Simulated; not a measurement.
# Magnetic state of GdMgNi4 from several starts, part 2 of 2

Does GdMgNi4 prefer parallel or opposed moments?

Plane-wave spin-polarised DFT; first run at PBEsol with U = 6 eV on Gd f; each input names its own settings.

So far, largest site moment (μB): step 2 (run 1 (ferro +++++)) 7.05.

## Step 3: Start 2: antiferro q=(0,1/2,1/2) +−+−−+−+−+

Level of this step: PBEsol with U = 6 eV on Gd f; plane-wave spin-polarised DFT, collinear, default PAW files, self-consistent single point.

Wavevectors q are in fractions of the reciprocal vectors of the first cell as typed.

Now an order with opposed moments, at the same cutoff and smearing.

The cell is doubled to 12 atoms to hold this order.

File input.yaml:

```yaml
crystal:
  lattice:
    - [0.0, 3.4814687601, 3.4814687601]
    - [6.9629375202, 0.0, 6.9629375202]
    - [6.9629375202, 3.4814687601, 3.4814687601]
  atoms:
    - { symbol: Gd, position: [0.0, 0.0, 0.0], spin: 7.0 }
    - { symbol: Gd, position: [0.0, 0.5, 0.0], spin: -7.0 }
    - { symbol: Mg, position: [0.75, 0.0, 0.75] }
    - { symbol: Mg, position: [0.75, 0.5, 0.75] }
    - { symbol: Ni, position: [0.37639294, 0.0, 0.37639294], spin: 1.0 }
    - { symbol: Ni, position: [0.37639294, 0.5, 0.37639294], spin: -1.0 }
    - { symbol: Ni, position: [0.87082117, 0.0, 0.37639294], spin: -1.0 }
    - { symbol: Ni, position: [0.87082117, 0.5, 0.37639294], spin: 1.0 }
    - { symbol: Ni, position: [0.37639294, 0.752785885, 0.87082117], spin: -1.0 }
    - { symbol: Ni, position: [0.37639294, 0.252785885, 0.87082117], spin: 1.0 }
    - { symbol: Ni, position: [0.37639294, 0.247214115, 0.37639294], spin: -1.0 }
    - { symbol: Ni, position: [0.37639294, 0.747214115, 0.37639294], spin: 1.0 }
magnetization:
  spin_polarized: true
kpoints:
  mp_grid: { grid: [8, 4, 8] }
hamiltonian:
  xc: pbesol
  hubbard: { sites: [{ species: Gd, l: f, u_eff: 6.0 }] }
scf:
  occupations: { method: fermi_dirac, width: 0.15 }
  lower_state_search: "off"
checkpoint:
  write: ground.run
  compress: false
  write_wavefunctions: false
  write_every: 100000
```

Launch:

```console
$ dft run input.yaml --threads 4 --pin off --max-ram 8192MiB --backend cpu --events-out ev --progress --plain --runs-dir out
```

Numbers of over 12 decimals in the logs are rounded to 6 here.

What it wrote:

```text
basis.fft_grid_basis auto: the FFT boxes are laid along the combinations [[1, 0, 0], [0, 1, -1], [-1, 0, 1]] of the cell's own vectors, 4.924, 4.924 and 6.963 Å long. The dense box has 36×36×48 points. Along the cell's own vectors, as sized, it would have 36×72×60, 2.50 times as many. basis.fft_grid_basis: typed keeps the cell's own vectors: state it where this run's energies or levels are differenced outside the engine with another run's, or held beside a run that keeps those vectors.
[...]
Crystal: 12 atoms, lattice volume = 168.790 Å³
Basis set: ecut = 420 eV, 3299 PW (Γ), FFT grids on a1, a2−a3, −a1+a3
Bands: 134, of which v1, the nominal top of the filled ones, is band 100 counted from 1 (99 counted from 0)
Symmetry: 2 space group operations
[...]
k-points: 86 of 256 (time reversal used)
[...]
Starting moments: Σ|m| = 22 μB on 10 of 12 sites
Starting magnetic order: antiferromagnet; a translation exchanges its spin sublattices: spin-degenerate at every k-point
[...]
SCF iter   1: F=—  HF=-68718.783445 eV  |F-HF|=—  |Δ(HF+E_count)|=         —  Δρ=1.79e-1 (↑1.79e-1 ↓1.79e-1)  dr2=7.45e0  dr2_m=4.66e1  M=0.000 μB ∫|m|=18.685 μB  β_m=0.30  ethr=3.10e-3  ⟨swp⟩=5.5  Hψ=37566  notcnv=0  defer=231
[...]
SCF iter  22: F=-68724.276287 eV  HF=-68724.276288 eV  |F-HF|=6.92e-8  |Δ(HF+E_count)|=   1.01e-8  Δρ=4.25e-6 (↑4.25e-6 ↓4.25e-6)  dr2=6.85e-8  dr2_m=4.89e-9  M=0.000 μB ∫|m|=14.618 μB  ethr=5.00e-11  ⟨swp⟩=9.8  Hψ=42755  notcnv=0
SCF 1, on 134 bands, converged in 22 iterations: F = -68724.276287 eV; the run's SCF on all bands comes behind
[...]
SCF converged after 22 iterations
Magnetization: 0.0000 μB (100.0000 up, 100.0000 down)
Absolute magnetization: 14.6337 μB (∫|ρ↑−ρ↓|, with the PAW one-centre terms)
[...]
Per-site moments (μB) at R_I (Å): [(7.044551, 1.191982), (-7.044551, 1.191982), (-1.9617883763493951e-7, 1.189569), (1.9617883744955772e-7, 1.189569), (0.013703, 1.004164), (-0.013703, 1.004164), (0.013745, 1.004164), (-0.013745, 1.004164), (0.013732, 1.004164), (-0.013732, 1.004164), (0.013732, 1.004164), (-0.013732, 1.004164)]
Free energy (F): -68724.276287 eV
[...]
Internal energy: -68723.565379 eV  (E = F + TS)
E sigma→0 (E₀):  -68723.920833 eV
Entropy (-TS):   -0.710908 eV (-59.242 meV/atom)
Fermi energy:    15.638913 eV
[...]
--- Band table (eV; the first three rows and the last of 172) ---
  k-point 0 ↑: bands = [... 96 lower, 15.5686, 15.5686, 15.5925, 15.7621, 15.7621, 15.7621, 16.2370, 16.2375, ... 30 higher]
  k-point 1 ↑: bands = [... 96 lower, 15.1716, 15.2267, 15.3777, 15.7621, 15.8590, 15.8621, 16.2580, 16.3297, ... 30 higher]
  k-point 2 ↑: bands = [... 96 lower, 15.0118, 15.2452, 15.4220, 15.7621, 16.0511, 16.0572, 16.2296, 16.3117, ... 30 higher]
  k-point 85 ↓: bands = [... 96 lower, 15.0424, 15.3090, 15.3382, 15.3431, 15.3536, 16.4878, 16.4897, 16.7894, ... 30 higher]
Bands: 136, of which v1, the nominal top of the filled ones, is band 100 counted from 1 (99 counted from 0)
[...]
SCF iter   2: F=-68724.276287 eV  HF=-68724.276288 eV  |F-HF|=2.36e-8  |Δ(HF+E_count)|=   3.44e-8  Δρ=2.73e-6 (↑2.73e-6 ↓2.73e-6)  dr2=2.64e-8  dr2_m=3.62e-9  M=0.000 μB ∫|m|=14.618 μB  ethr=2.64e-11  ⟨swp⟩=7.2  Hψ=43764  notcnv=0
SCF 2 converged in 2 iterations: F = -68724.276287 eV  dr2 = 2.64e-8
[...]
SCF converged after 24 iterations (22 of them on 134 bands)
Magnetization: 0.0000 μB (100.0000 up, 100.0000 down)
Absolute magnetization: 14.6337 μB (∫|ρ↑−ρ↓|, with the PAW one-centre terms)
[...]
Per-site moments (μB) at R_I (Å): [(7.044548, 1.191982), (-7.044548, 1.191982), (-2.0434613266845662e-7, 1.189569), (2.0434613290731144e-7, 1.189569), (0.013706, 1.004164), (-0.013706, 1.004164), (0.013742, 1.004164), (-0.013742, 1.004164), (0.013732, 1.004164), (-0.013732, 1.004164), (0.013732, 1.004164), (-0.013732, 1.004164)]
Free energy (F): -68724.276287 eV
[...]
Internal energy: -68723.565391 eV  (E = F + TS)
E sigma→0 (E₀):  -68723.920839 eV
Entropy (-TS):   -0.710896 eV (-59.241 meV/atom)
Fermi energy:    15.638865 eV
[...]
--- Band table (eV; the first three rows and the last of 172) ---
  k-point 0 ↑: bands = [... 96 lower, 15.5686, 15.5686, 15.5925, 15.7620, 15.7620, 15.7620, 16.2370, 16.2375, ... 32 higher]
  k-point 1 ↑: bands = [... 96 lower, 15.1716, 15.2267, 15.3777, 15.7620, 15.8589, 15.8621, 16.2579, 16.3297, ... 32 higher]
  k-point 2 ↑: bands = [... 96 lower, 15.0117, 15.2452, 15.4220, 15.7620, 16.0511, 16.0571, 16.2295, 16.3117, ... 32 higher]
  k-point 85 ↓: bands = [... 96 lower, 15.0423, 15.3090, 15.3382, 15.3430, 15.3535, 16.4878, 16.4897, 16.7894, ... 32 higher]
Occupation matrices written to <dir>
```

It took 2.8 min on 4 threads of Arm Neoverse V2, shared host; peak memory 2.8 GiB; 11 min of CPU time.

Site moment by atom:

| atom | site moment (μB) |
| --- | --- |
| Gd1 | 7.04 |
| Gd2 | -7.04 |
| Mg3 | 0.00 |
| Mg4 | 0.00 |
| Ni5 | 0.01 |
| Ni6 | -0.01 |
| Ni7 | 0.01 |
| Ni8 | -0.01 |
| Ni9 | 0.01 |
| Ni10 | -0.01 |
| Ni11 | 0.01 |
| Ni12 | -0.01 |

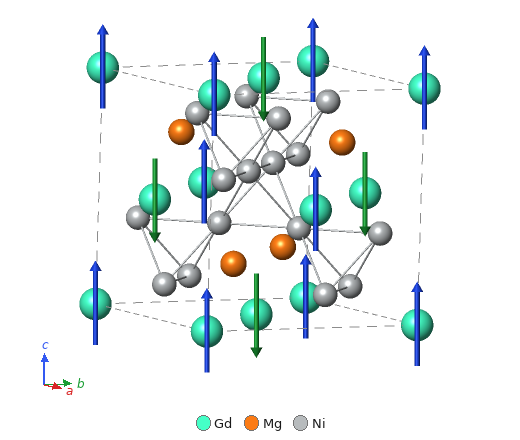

Site moment as arrows, the longest 7.04 μB. Up and down stand for the sign. Arrows give size and sign along the axis of quantisation, drawn up and down the page. The two directions have two colours. Some periodic images of atoms are drawn too.

The run ends antiferromagnetic, with moments up to 7.04 μB; some typed moments fell under 0.15 μB, 0.435 meV an atom above the first run in free energy.

## Step 4: Order 3, typed as antiferro q=(1/2,1/2,1/2) +−+−−+−+−+

A self-consistent run from these starting moments shows which magnetic state they lead to.

The cell is doubled to 12 atoms to hold this order.

This run holds the same structure in another cell (a 4.924 → 9.847 Å, b 9.847 → 8.528 Å, α 30.0 → 33.6°, β 54.7 → 30.0°, γ 60.0 → 30.0°).

input.yaml, the sections that differ from step 3:

```yaml
crystal:
  lattice:
    - [0.0, 6.9629375202, 6.9629375202]
    - [3.4814687601, 3.4814687601, 6.9629375202]
    - [3.4814687601, 6.9629375202, 3.4814687601]
  atoms:
    - { symbol: Gd, position: [0.0, 0.0, 0.0], spin: 7.0 }
    - { symbol: Gd, position: [0.5, 0.0, 0.0], spin: -7.0 }
    - { symbol: Mg, position: [0.625, 0.75, 0.75] }
    - { symbol: Mg, position: [0.125, 0.75, 0.75] }
    - { symbol: Ni, position: [0.81180353, 0.37639294, 0.37639294], spin: 1.0 }
    - { symbol: Ni, position: [0.31180353, 0.37639294, 0.37639294], spin: -1.0 }
    - { symbol: Ni, position: [0.059017645, 0.37639294, 0.37639294], spin: -1.0 }
    - { symbol: Ni, position: [0.559017645, 0.37639294, 0.37639294], spin: 1.0 }
    - { symbol: Ni, position: [0.564589415, 0.37639294, 0.87082117], spin: -1.0 }
    - { symbol: Ni, position: [0.064589415, 0.37639294, 0.87082117], spin: 1.0 }
    - { symbol: Ni, position: [0.564589415, 0.87082117, 0.37639294], spin: -1.0 }
    - { symbol: Ni, position: [0.064589415, 0.87082117, 0.37639294], spin: 1.0 }
kpoints:
  mp_grid: { grid: [4, 8, 8] }
# magnetization, hamiltonian, scf, checkpoint: as in step 3
```

What it wrote:

```text
[...]
Crystal: 12 atoms, lattice volume = 168.790 Å³
Basis set: ecut = 420 eV, 3315 PW (Γ), FFT grids on a1−a3, a2−a3, a3
Bands: 134, of which v1, the nominal top of the filled ones, is band 100 counted from 1 (99 counted from 0)
Symmetry: 6 space group operations
[...]
k-points: 35 of 256 (time reversal used)
[...]
k-point 1 ↑: bands = [... 96 lower, 15.2305, 15.5809, 15.7616, 15.7945, 15.8548, 15.8585, 16.2776, 16.6148, ... 32 higher]
  k-point 2 ↑: bands = [... 96 lower, 15.0116, 15.2448, 15.4212, 15.7615, 16.0337, 16.0518, 16.2485, 16.3236, ... 32 higher]
  k-point 34 ↓: bands = [... 96 lower, 15.0185, 15.7501, 15.7732, 16.0150, 16.0150, 16.0855, 16.0855, 16.2058, ... 32 higher]
Occupation matrices written to <dir>
[key lines of the parts left out:]
SCF converged after 24 iterations (22 of them on 134 bands)
Magnetization: 0.0000 μB (100.0000 up, 100.0000 down)
Free energy (F): -68724.280171 eV
Fermi energy:    15.638356 eV
```

Wall time 60 s (4 threads); peak memory 1.6 GiB.

Site moment by atom:

```
atom  site moment (μB)
 Gd1              7.05
 Gd2             -7.05
 Mg3              0.00
 Mg4              0.00
 Ni5              0.04
 Ni6             -0.04
 Ni7             -0.02
 Ni8              0.02
 Ni9             -0.02
Ni10              0.02
Ni11             -0.02
Ni12              0.02
```

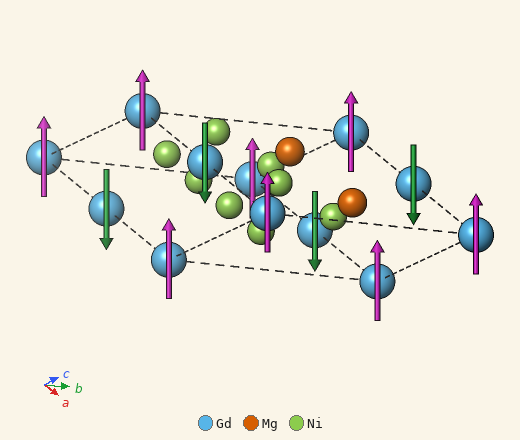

Site moment as arrows, the longest 7.05 μB. Up and down stand for the sign. Arrows give size and sign along the axis of quantisation, drawn up and down the page. The two directions have two colours. Some periodic images of atoms are drawn too.

The run ends antiferromagnetic, with moments up to 7.05 μB; some typed moments fell under 0.15 μB, 0.111 meV an atom above the first run in free energy.

## Step 5: Start 4: antiferro q=(0,0,1/2) +−+−−++−−+

A self-consistent run from these starting moments shows which magnetic state they lead to.

The cell is doubled to 12 atoms to hold this order.

This run holds the same structure in another cell (a 9.847 → 4.924 Å, b 8.528 → 4.924 Å, c 8.528 → 9.847 Å, α 33.6 → 60.0°, β 30.0 → 60.0°, γ 30.0 → 60.0°).

input.yaml, the sections that differ from step 4:

```yaml
crystal:
  lattice:
    - [0.0, 3.4814687601, 3.4814687601]
    - [3.4814687601, 0.0, 3.4814687601]
    - [6.9629375202, 6.9629375202, 0.0]
  atoms:
    - { symbol: Gd, position: [0.0, 0.0, 0.0], spin: 7.0 }
    - { symbol: Gd, position: [0.0, 0.0, 0.5], spin: -7.0 }
    - { symbol: Mg, position: [0.75, 0.75, 0.375] }
    - { symbol: Mg, position: [0.75, 0.75, 0.875] }
    - { symbol: Ni, position: [0.37639294, 0.37639294, 0.18819647], spin: 1.0 }
    - { symbol: Ni, position: [0.37639294, 0.37639294, 0.68819647], spin: -1.0 }
    - { symbol: Ni, position: [0.87082117, 0.37639294, 0.18819647], spin: -1.0 }
    - { symbol: Ni, position: [0.87082117, 0.37639294, 0.68819647], spin: 1.0 }
    - { symbol: Ni, position: [0.37639294, 0.37639294, 0.435410585], spin: 1.0 }
    - { symbol: Ni, position: [0.37639294, 0.37639294, 0.935410585], spin: -1.0 }
    - { symbol: Ni, position: [0.37639294, 0.87082117, 0.18819647], spin: -1.0 }
    - { symbol: Ni, position: [0.37639294, 0.87082117, 0.68819647], spin: 1.0 }
kpoints:
  mp_grid: { grid: [8, 8, 4] }
# magnetization, hamiltonian, scf, checkpoint: as in step 4
```

What it wrote:

```text
[...]
Crystal: 12 atoms, lattice volume = 168.790 Å³
Basis set: ecut = 420 eV, 3315 PW (Γ)
Bands: 134, of which v1, the nominal top of the filled ones, is band 100 counted from 1 (99 counted from 0)
Symmetry: 2 space group operations
[...]
k-points: 78 of 256 (time reversal used)
[...]
Starting moments: Σ|m| = 22 μB on 10 of 12 sites
[...]
k-point 1 ↑: bands = [... 96 lower, 15.2280, 15.7500, 15.7732, 15.8567, 15.8567, 16.2399, 16.3553, 16.3553, ... 32 higher]
  k-point 2 ↑: bands = [... 96 lower, 15.0185, 15.7500, 15.7732, 16.0150, 16.0150, 16.0855, 16.0856, 16.2058, ... 32 higher]
  k-point 77 ↓: bands = [... 96 lower, 14.9023, 15.2362, 15.2527, 15.4099, 15.4329, 16.1977, 16.3049, 16.8255, ... 32 higher]
Occupation matrices written to <dir>
[key lines of the parts left out:]
SCF converged after 28 iterations (26 of them on 134 bands)
Magnetization: 0.0000 μB (100.0000 up, 100.0000 down)
Free energy (F): -68724.280179 eV
Fermi energy:    15.638361 eV
```

Elapsed: 2.6 min, on 4 threads; peak memory 2.7 GiB.

The run ends antiferromagnetic, with moments up to 7.05 μB; some typed moments fell under 0.15 μB, 0.110 meV an atom above the first run in free energy.

## Step 6: Run 5 (antiferro q=(0,1/2,1/2) +−+−+−−+−+)

The cell is doubled to 12 atoms to hold this order.

input.yaml, the sections that differ from step 5:

```yaml
crystal:
  lattice:
    - [0.0, 3.4814687601, 3.4814687601]
    - [6.9629375202, 0.0, 6.9629375202]
    - [6.9629375202, 3.4814687601, 3.4814687601]
  atoms:
    - { symbol: Gd, position: [0.0, 0.0, 0.0], spin: 7.0 }
    - { symbol: Gd, position: [0.0, 0.5, 0.0], spin: -7.0 }
    - { symbol: Mg, position: [0.75, 0.0, 0.75] }
    - { symbol: Mg, position: [0.75, 0.5, 0.75] }
    - { symbol: Ni, position: [0.37639294, 0.0, 0.37639294], spin: 1.0 }
    - { symbol: Ni, position: [0.37639294, 0.5, 0.37639294], spin: -1.0 }
    - { symbol: Ni, position: [0.87082117, 0.0, 0.37639294], spin: 1.0 }
    - { symbol: Ni, position: [0.87082117, 0.5, 0.37639294], spin: -1.0 }
    - { symbol: Ni, position: [0.37639294, 0.752785885, 0.87082117], spin: -1.0 }
    - { symbol: Ni, position: [0.37639294, 0.252785885, 0.87082117], spin: 1.0 }
    - { symbol: Ni, position: [0.37639294, 0.247214115, 0.37639294], spin: -1.0 }
    - { symbol: Ni, position: [0.37639294, 0.747214115, 0.37639294], spin: 1.0 }
kpoints:
  mp_grid: { grid: [8, 4, 8] }
# magnetization, hamiltonian, scf, checkpoint: as in step 5
```

What it wrote:

```text
[...]
Crystal: 12 atoms, lattice volume = 168.790 Å³
Basis set: ecut = 420 eV, 3299 PW (Γ), FFT grids on a1, a2−a3, −a1+a3
Bands: 134, of which v1, the nominal top of the filled ones, is band 100 counted from 1 (99 counted from 0)
Symmetry: 4 space group operations
[...]
k-points: 63 of 256 (time reversal used)
[...]
k-point 1 ↑: bands = [... 96 lower, 15.1716, 15.2267, 15.3777, 15.7620, 15.8589, 15.8621, 16.2579, 16.3297, ... 32 higher]
  k-point 2 ↑: bands = [... 96 lower, 15.0117, 15.2452, 15.4219, 15.7620, 16.0511, 16.0571, 16.2295, 16.3117, ... 32 higher]
  k-point 62 ↓: bands = [... 96 lower, 15.0423, 15.3090, 15.3382, 15.3430, 15.3535, 16.4878, 16.4897, 16.7894, ... 32 higher]
Occupation matrices written to <dir>
[key lines of the parts left out:]
SCF converged after 21 iterations (19 of them on 134 bands)
Magnetization: 0.0000 μB (100.0000 up, 100.0000 down)
Free energy (F): -68724.276287 eV
Fermi energy:    15.638859 eV
```

The job ended after 1.9 min (4 threads; peak memory 2.3 GiB; 7.4 min of CPU time).

The run ends antiferromagnetic, with moments up to 7.04 μB; some typed moments fell under 0.15 μB, 0.435 meV an atom above the first run in free energy.

## Step 7: Start 6: antiferro q=(0,0,1/2) +−+−+−+−+−

This order needs a doubled cell of 12 atoms.

input.yaml, the sections that differ from step 6:

```yaml
crystal:
  lattice:
    - [0.0, 3.4814687601, 3.4814687601]
    - [3.4814687601, 0.0, 3.4814687601]
    - [6.9629375202, 6.9629375202, 0.0]
  atoms:
    - { symbol: Gd, position: [0.0, 0.0, 0.0], spin: 7.0 }
    - { symbol: Gd, position: [0.0, 0.0, 0.5], spin: -7.0 }
    - { symbol: Mg, position: [0.75, 0.75, 0.375] }
    - { symbol: Mg, position: [0.75, 0.75, 0.875] }
    - { symbol: Ni, position: [0.37639294, 0.37639294, 0.18819647], spin: 1.0 }
    - { symbol: Ni, position: [0.37639294, 0.37639294, 0.68819647], spin: -1.0 }
    - { symbol: Ni, position: [0.87082117, 0.37639294, 0.18819647], spin: 1.0 }
    - { symbol: Ni, position: [0.87082117, 0.37639294, 0.68819647], spin: -1.0 }
    - { symbol: Ni, position: [0.37639294, 0.37639294, 0.435410585], spin: 1.0 }
    - { symbol: Ni, position: [0.37639294, 0.37639294, 0.935410585], spin: -1.0 }
    - { symbol: Ni, position: [0.37639294, 0.87082117, 0.18819647], spin: 1.0 }
    - { symbol: Ni, position: [0.37639294, 0.87082117, 0.68819647], spin: -1.0 }
kpoints:
  mp_grid: { grid: [8, 8, 4] }
# magnetization, hamiltonian, scf, checkpoint: as in step 6
```

What it wrote:

```text
[...]
Crystal: 12 atoms, lattice volume = 168.790 Å³
Basis set: ecut = 420 eV, 3315 PW (Γ)
Bands: 134, of which v1, the nominal top of the filled ones, is band 100 counted from 1 (99 counted from 0)
Symmetry: 6 space group operations
[...]
k-points: 35 of 256 (time reversal used)
[...]
Starting moments: Σ|m| = 22 μB on 10 of 12 sites
[...]
k-point 1 ↑: bands = [... 96 lower, 15.2280, 15.7501, 15.7733, 15.8567, 15.8567, 16.2399, 16.3553, 16.3553, ... 32 higher]
  k-point 2 ↑: bands = [... 96 lower, 15.0185, 15.7501, 15.7733, 16.0150, 16.0150, 16.0856, 16.0856, 16.2058, ... 32 higher]
  k-point 34 ↓: bands = [... 96 lower, 14.9752, 15.2246, 15.2278, 15.3818, 15.3993, 15.9893, 16.0026, 17.0498, ... 32 higher]
Occupation matrices written to <dir>
[key lines of the parts left out:]
SCF converged after 22 iterations (20 of them on 134 bands)
Magnetization: 0.0000 μB (100.0000 up, 100.0000 down)
Free energy (F): -68724.280179 eV
Fermi energy:    15.638376 eV
```

It took 58 s on 4 threads; peak memory 1.6 GiB; 3.8 min of CPU time.

The run ends antiferromagnetic, with moments up to 7.05 μB; some typed moments fell under 0.15 μB, 0.110 meV an atom above the first run in free energy.

## Step 8: Ranking

Lowest of the starts tried; no proof of the ground state; magnetic atoms are those with over 0.25 μB in the lowest state with moments; «order kept» is no where a typed moment turned over or fell under 0.15 μB. Ranking, by row:

| typed order | final state | order kept | energy over the lowest (meV an atom) | energy (meV a magnetic atom) | largest moment (μB) | net moment (μB a cell) | atoms |
| --- | --- | --- | --- | --- | --- | --- | --- |
| ferro +++++ | ferromagnetic | no | 0 | 0 | 7.055 | 6.915 | 6 |
| antiferro q=(0,0,1/2) +-+--++--+ | antiferromagnetic | no | 0.11 | 0.662 | 7.049 | 0 | 12 |
| antiferro q=(0,0,1/2) +-+-+-+-+- | antiferromagnetic | no | 0.11 | 0.662 | 7.049 | 0 | 12 |
| antiferro q=(1/2,1/2,1/2) +-+--+-+-+ | antiferromagnetic | no | 0.111 | 0.666 | 7.049 | 0 | 12 |
| antiferro q=(0,1/2,1/2) +-+-+--+-+ | antiferromagnetic | no | 0.435 | 2.608 | 7.045 | 0 | 12 |
| antiferro q=(0,1/2,1/2) +-+--+-+-+ | antiferromagnetic | no | 0.435 | 2.608 | 7.045 | 0 | 12 |

## Step 9: Summary of results

```yaml
lowest_state_found: ferromagnetic (typed ferro +++++)
largest_site_moment_in_that_state: 7.05 μB
net_moment_a_cell_in_that_state: 6.92 μB
next_state: antiferromagnetic, 0.662 meV a magnetic atom higher
```

In words: Of the runs that finished, the ferromagnetic state from the start «ferro +++++» lies lowest, with moments up to 7.05 μB, 0.66 meV a magnetic atom below the next, an antiferromagnetic state. The two lowest states lie so close that the mesh, the functional or spin–orbit coupling could swap them. These are free energies at a smearing of 0.15 eV; extrapolated to zero width the step to the next state is 1.17 meV a magnetic atom.

What this leaves open: Only free energies at a smearing of 0.15 eV are compared; with states at the Fermi level the differences shift at zero width. Only 3 distinct end states were reached, which is no proof of the ground state: further patterns and wavevectors are not in the ranking. The cell is a computed entry of a database, at its computed volume; whether it is the phase that this substance takes at low temperature was not checked, so the results belong to this structure alone. The program's own search for lower states was off in the run that this rests on. The 4f shell is half filled, so it carries no orbital moment to first order.

[Logs and program files are shortened in this print: banners, set-up blocks, solver, clock and traceback lines can be left out without a mark of their own.]

[Logs are printed without paths, hosts, clocks, repeated set-up lines and the standing remarks that a program may print on its own settings, such as how far it seeks lower states.]

[Hosts, paths, dates, database ids (printed as entryN), source tags and the programs' standing remarks are cut or masked in the printed files.]

[Where a cell is said to come from a database of computed structures, the database is the Materials Project.]
